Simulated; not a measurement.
# Band structure of LiBH₄

LiBH₄ (space group F4̄3m, No. 216), with a = 5.711 Å. These bands were calculated with the LDA functional (a plane-wave cutoff of 420 eV and 6 × 6 × 6 k-points). Dots are the computed points. Zero is the top of the valence band.

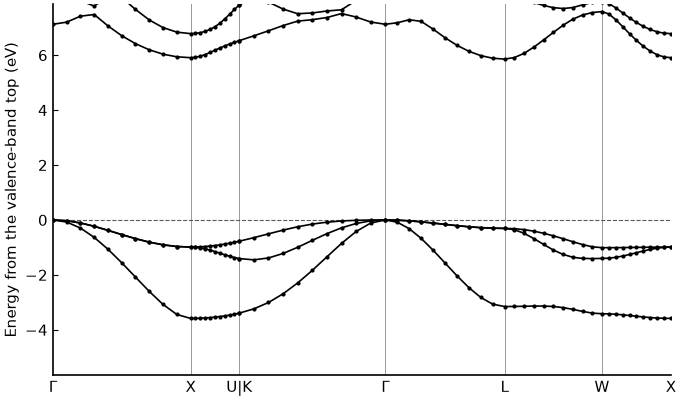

On the lines shown, the highest filled state is at Γ, the lowest empty one at L. That makes an indirect gap of 5.86 eV. Vertical transitions start at 6.16 eV, at L. The uppermost set of filled bands, three in number, spans 3.6 eV on these lines. Gaps from LDA tend to fall short of measured ones, often by a third or more. Whether LiBH₄ takes this structure at room conditions isn't tested here.

Run time: 1.8 s on 4 threads of Arm Neoverse V2, shared host (SCF and bands, LDA, LiBH4, 6 atoms, k-mesh 6×6×6, cutoff 420 eV).
